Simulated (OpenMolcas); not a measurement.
**Run report: C$_{2}$H$_{5}$AlN$_{2}$, single-point calculation (part 1 of 2)**

The run: single-point calculation of C$_{2}$H$_{5}$AlN$_{2}$, multiplicity 3. Method and program: PBE0/def2-SVP, UKS (OpenMolcas 26.06).

The geometry is that of the parent species in another charge or spin state. The geometry comes from this level: PBE0-D4/def2-TZVP.

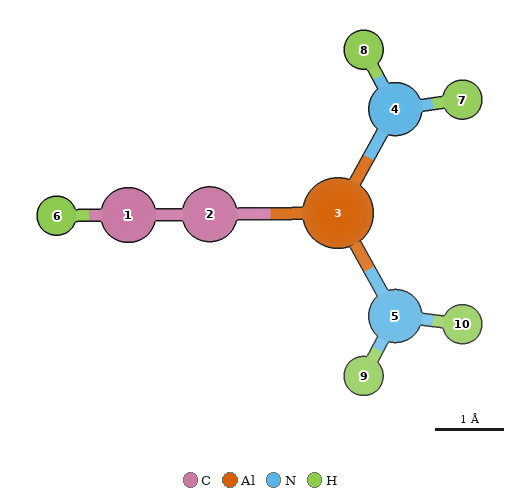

The input geometry (ball-and-stick view, seen on its broad side; atoms are numbered from 1 in the order of the input). Sticks mark near contacts. Bond lengths as drawn: Al–C 1.91 Å, Al–N 1.76 Å, C–C 1.21 Å, C–H 1.07 Å and H–N 1.01 Å.

**Input**
```
* C2H5AlN2 Kohn-Sham DFT
>>> EXPORT MOLCAS_PRINT=2

&GATEWAY
 BasLib
 $CurrDir
 Coord
 10
 angstrom
 C       -2.368100       1.221100       0.873300
 C       -1.345900       0.693600       0.497800
 Al       0.265700      -0.138000      -0.094200
 N        0.247600      -1.861100      -0.467000
 N        1.722400       0.842900      -0.249900
 H       -3.269100       1.686000       1.204200
 H        1.027400      -2.410800      -0.785900
 H       -0.574800      -2.435200      -0.383700
 H        1.750000       1.827100      -0.041300
 H        2.627700       0.523400      -0.550300
 Basis
 def2-SVP
 Group
 NoSym

&SEWARD
 GridInput
 Grid=UltraFine
 End of Grid

&SCF
 UHF
 Spin
 3
 KSDFT
 PBE0
 Thresholds
 1e-10 1e-07 1e-07 1e-05
 PrOrbitals
 1 1
```

Launch command:
```bash
export MOLCAS_MEM=1860
pymolcas calc.inp > calc.log
```

**Output**
```
--- Start Module: gateway ---

                                              &GATEWAY

                       available to each process: 1.9 GB of memory, 1 thread

 Basis Set     1 Label: C.DEF2-SVP
 Basis set is read from library:.
 basistype.tbl is not found

 Basis Set     2 Label: AL.DEF2-SVP
 Basis set is read from library:.
 basistype.tbl is not found

 Basis Set     3 Label: N.DEF2-SVP
 Basis set is read from library:.
 basistype.tbl is not found

 Basis Set     4 Label: H.DEF2-SVP
 Basis set is read from library:.
 basistype.tbl is not found

++    Symmetry information:
      ---------------------

                    Character Table for C1

                             E
                    a        1  x, y, xy, Rz, z, xz, Ry, yz, Rx, I
--

++    Basis set information:
      ----------------------

      Basis set label: C.DEF2-SVP.........

      Electronic valence basis set:
      ------------------
      Associated Effective Charge   6.000000 au
      Associated Actual Charge      6.000000 au
      Nuclear Model: Point charge

      Shell  nPrim  nBasis  Cartesian Spherical Contaminant
         s       7       3        X
         p       4       2        X
         d       1       1                 X

      Basis set label: AL.DEF2-SVP.........

      Electronic valence basis set:
      ------------------
      Associated Effective Charge  13.000000 au
      Associated Actual Charge     13.000000 au
      Nuclear Model: Point charge

      Shell  nPrim  nBasis  Cartesian Spherical Contaminant
         s      10       4        X
         p       7       3        X
         d       1       1                 X

      Basis set label: N.DEF2-SVP.........

      Electronic valence basis set:
      ------------------
      Associated Effective Charge   7.000000 au
      Associated Actual Charge      7.000000 au
      Nuclear Model: Point charge

      Shell  nPrim  nBasis  Cartesian Spherical Contaminant
         s       7       3        X
         p       4       2        X
         d       1       1                 X

      Basis set label: H.DEF2-SVP.........

      Electronic valence basis set:
      ------------------
      Associated Effective Charge   1.000000 au
      Associated Actual Charge      1.000000 au
      Nuclear Model: Point charge

      Shell  nPrim  nBasis  Cartesian Spherical Contaminant
         s       4       2        X
         p       1       1        X
--

++    Molecular structure info:
      -------------------------

                    ************************************************
                    **** Cartesian Coordinates / bohr, angstrom ****
                    ************************************************

     Center  Label                x              y              z                     x              y              z
        1      C1              -4.475060       2.307545       1.650298             -2.368100       1.221100       0.873300
        2      C2              -2.543382       1.310714       0.940706             -1.345900       0.693600       0.497800
        3      AL3              0.502100      -0.260782      -0.178012              0.265700      -0.138000      -0.094200
        4      N4               0.467896      -3.516969      -0.882502              0.247600      -1.861100      -0.467000
        5      N5               3.254864       1.592850      -0.472243              1.722400       0.842900      -0.249900
        6      H6              -6.177704       3.186078       2.275608             -3.269100       1.686000       1.204200
        7      H7               1.941505      -4.555752      -1.485136              1.027400      -2.410800      -0.785900
        8      H8              -1.086215      -4.601861      -0.725088             -0.574800      -2.435200      -0.383700
        9      H9               3.307021       3.452719      -0.078046              1.750000       1.827100      -0.041300
       10      H10              4.965633       0.989083      -1.039916              2.627700       0.523400      -0.550300

                    ***************************************
                    *    InterNuclear Distances / bohr    *
                    ***************************************

               1 C1            2 C2            3 AL3           4 N4            5 N5            6 H6
    1 C1       0.000000
    2 C2       2.286607        0.000000
    3 AL3      5.891617        3.605010        0.000000
    4 N4       8.048159        5.974815        3.331701        0.000000
    5 N5       8.047838        5.974587        3.331701        5.834874        0.000000
    6 H6       2.015398        4.302005        7.907015        9.953316        9.953009        0.000000
    7 H7       9.904953        7.772666        4.714575        1.900989        6.368373       11.832188
    8 H8       8.053982        6.313220        4.654783        1.901849        7.568576        9.776474
    9 H9       8.053532        6.312943        4.654853        7.568641        1.901900        9.776031
   10 H10      9.904660        7.772492        4.714676        6.368589        1.900926       11.831883

               7 H7            8 H8            9 H9           10 H10
    7 H7       0.000000
    8 H8       3.122000        0.000000
    9 H9       8.245007        9.197578        0.000000
   10 H10      6.331569        8.245158        3.121809        0.000000

                    *******************************************
                    *    InterNuclear Distances / angstrom    *
                    *******************************************

               1 C1            2 C2            3 AL3           4 N4            5 N5            6 H6
    1 C1       0.000000
    2 C2       1.210020        0.000000
    3 AL3      3.117709        1.907689        0.000000
    4 N4       4.258902        3.161736        1.763060        0.000000
    5 N5       4.258733        3.161615        1.763060        3.087683        0.000000
    6 H6       1.066503        2.276523        4.184212        5.267068        5.266906        0.000000
    7 H7       5.241475        4.113118        2.494846        1.005960        3.369998        6.261324
    8 H8       4.261984        3.340812        2.463205        1.006415        4.005118        5.173487
    9 H9       4.261746        3.340666        2.463242        4.005152        1.006442        5.173253
   10 H10      5.241320        4.113025        2.494899        3.370112        1.005927        6.261163

               7 H7            8 H8            9 H9           10 H10
    7 H7       0.000000
    8 H8       1.652091        0.000000
    9 H9       4.363070        4.867148        0.000000
   10 H10      3.350522        4.363150        1.651990        0.000000

                    **************************************
                    *    Valence Bond Angles / degree    *
                    **************************************
                          Atom centers                 Phi
                      2 C2       1 C1       6 H6       180.00
                      7 H7       4 N4       8 H8       110.36
                      9 H9       5 N5      10 H10      110.35
--

            Nuclear Potential Energy            183.10723122 au

--- Stop Module: gateway /rc=_RC_ALL_IS_WELL_ ---

--- Start Module: seward ---

                                              &SEWARD

                       available to each process: 1.9 GB of memory, 1 thread

               SEWARD will generate:
                  Multipole Moment integrals up to order  2
                  Kinetic Energy integrals
                  Nuclear Attraction integrals (point charge)
                  One-Electron Hamiltonian integrals
                  Velocity integrals
                  Orbital angular momentum around ( -0.1853   0.0940   0.0745 )
                  Velocity quadrupole around ( -0.1853   0.0940   0.0745 )
                  Two-Electron Repulsion integrals

                   Integrals are discarded if absolute value <: 1.00E-14
                   Integral cutoff threshold is set to       <: 1.00E-16

            Nuclear Potential Energy            183.10723122 au

      Basis set specifications :
      Symmetry species         a
      Basis functions           99

--- Stop Module: seward /rc=_RC_ALL_IS_WELL_ ---
--- Module seward spent 2 seconds ---

--- Start Module: scf ---

                                                &SCF

                       available to each process: 1.9 GB of memory, 1 thread

++    Input section:
      --------------

      Header of the integral files:

      Cartesian coordinates in angstrom:
      -----------------------------------------------------
      No.  Label        X            Y            Z
      -----------------------------------------------------
       1   C1        -2.36810000   1.22110000   0.87330000
       2   C2        -1.34590000   0.69360000   0.49780000
       3   AL3        0.26570000  -0.13800000  -0.09420000
       4   N4         0.24760000  -1.86110000  -0.46700000
       5   N5         1.72240000   0.84290000  -0.24990000
       6   H6        -3.26910000   1.68600000   1.20420000
       7   H7         1.02740000  -2.41080000  -0.78590000
       8   H8        -0.57480000  -2.43520000  -0.38370000
       9   H9         1.75000000   1.82710000  -0.04130000
      10   H10        2.62770000   0.52340000  -0.55030000
      -----------------------------------------------------
      Nuclear repulsion energy =  183.10723122
--

++    Orbital specifications:
      -----------------------

      Symmetry species               1
                                     a
      Frozen orbitals                0
      Start temperature = 0.500
      End temperature   = 0.010
      Temperature Factor= 0.460
      Deleted orbitals               0
      Total number of orbitals      99
      Number of basis functions     99
--

      Molecular charge                           0.000

      Numerical integration parameters
      --------------------------------
      Radial quadrature type:                         MHL
      Size of radial grid:                            99
      Lebedev angular grid:                           41
      Angular grid pruned with the crowding factor:  1.00E+10
                                 and fading factor:  1.00E+01
      Screening threshold for integral computation:   1.00E-11
      Radial quadrature accuracy:                     1.00E-25
      Maximum batch size:                             128
      AO values are stored on disk
      The same grid will be used for all iterations.

      DFT functional specifications
      -----------------------------
      Using Libxc version: 6.2.2
      Please cite the following reference:
      S. Lehtola, C. Steigemann, M. J.T. Oliveira, and M. A.L. Marques.,  SoftwareX 7, 1–5 (2018) doi:10.1016/j.softx.2017.11.002

      * PBEH (PBE0)

++    Optimization specifications:
      ----------------------------

      SCF Algorithm: Conventional USCF
      D(i)-D(i-1) density differences are used
      Number of density matrices in core                 5
      Maximum number of NDDO SCF iterations            400
      Maximum number of HF SCF iterations              400
      Threshold for SCF energy change             1.00E-10
      Threshold for density matrix                1.00E-07
      Threshold for Fock matrix                   1.00E-07
      Threshold for linear dependence             1.00E-09
      Threshold at which DIIS is turned on        1.50E-01
      Maximum depth in the DIIS procedure                5
      Maximum depth in the BFGS Hessian update          30
      Threshold at which QNR/C2DIIS is turned on  7.50E-02
      Threshold for Norm(delta) (QNR/C2DIIS)      1.00E-05
      All orbitals punched on: UHFORB
--

      Input vectors read from INPORB
      Orbital file label: *Guess orbitals

++ Convergence information
                               UHF PBE0       iterations: Energy and convergence statistics

Iter     Tot. PBE0       One-elec.       Two-elec.     Energy      Max Dij or  Max Fij      DNorm      TNorm      AccCon     Time
         Energy          Energy          Energy        Change      Delta Norm                                                in Sec.
   1  -424.147363993  -979.534738319   372.280143111   0.00E+00    1.99E-01*   5.54E-01*    1.06E+01   1.57E+02   None         2.
   2  -425.645829647  -978.208168099   369.455107237  -1.50E+00*   2.36E-01*   3.85E-01*    3.68E+01   1.56E+02   EDIIS        2.
   3  -414.426028976  -979.178465204   381.645205012   1.12E+01*   4.52E-02*   4.69E-01*    1.47E+01   1.57E+02   EDIIS        2.
   4  -430.029438538  -994.702984522   381.566314768  -1.56E+01*   4.88E-01*   1.60E-01*    3.54E+01   1.59E+02   EDIIS        2.
   5  -429.579903085  -981.038758319   368.351624017   4.50E-01*   2.30E-01*   1.03E-01*    2.72E+00   1.56E+02   EDIIS        2.
   6  -430.221507340  -987.823369348   374.494630792  -6.42E-01*   4.52E-01*   1.37E-01*    2.12E+00   1.58E+02   EDIIS        2.
   7  -430.116058173  -990.228290670   377.005001281   1.05E-01*   7.68E-02*   8.90E-02*    2.72E+00   1.58E+02   EDIIS        2.
   8  -430.393659052  -989.455721989   375.954831721  -2.78E-01*   3.48E-01*   4.52E-02*    1.58E+00   1.58E+02   EDIIS        2.
   9  -430.299959982  -989.980734158   376.573542960   9.37E-02*   4.52E-02*   3.32E-02*    1.30E+00   1.58E+02   EDIIS        2.
  10  -430.382254374  -989.515696734   376.026211144  -8.23E-02*   1.22E-01*   1.89E-02*    8.87E-01   1.58E+02   EDIIS        2.
  11  -430.417170982  -989.413056033   375.888653835  -3.49E-02*   3.15E-01*   2.71E-02*    4.82E-01   1.58E+02   EDIIS        2.
  12  -430.278412992  -988.702233268   375.316589060   1.39E-01*   2.56E-01*   6.54E-03*    1.35E+00   1.58E+02   EDIIS        2.
  13  -430.428234055  -989.624814725   376.089349454  -1.50E-01*   2.26E-01*   1.07E-02*    5.90E-01   1.58E+02   EDIIS        2.
  14  -430.429590673  -989.486248590   375.949426701  -1.36E-03*   1.55E-01*   1.63E-02*    2.43E-01   1.58E+02   EDIIS        2.

       Fermi aufbau procedure completed!
      nOcc(alpha)=   23
      nOcc(beta) =   21
```

Run time: the OpenMolcas run behind this (10 atoms in its input) took 59 s on one thread of Intel Xeon 6975P-C (Granite Rapids). The host was shared, so the time is rough.
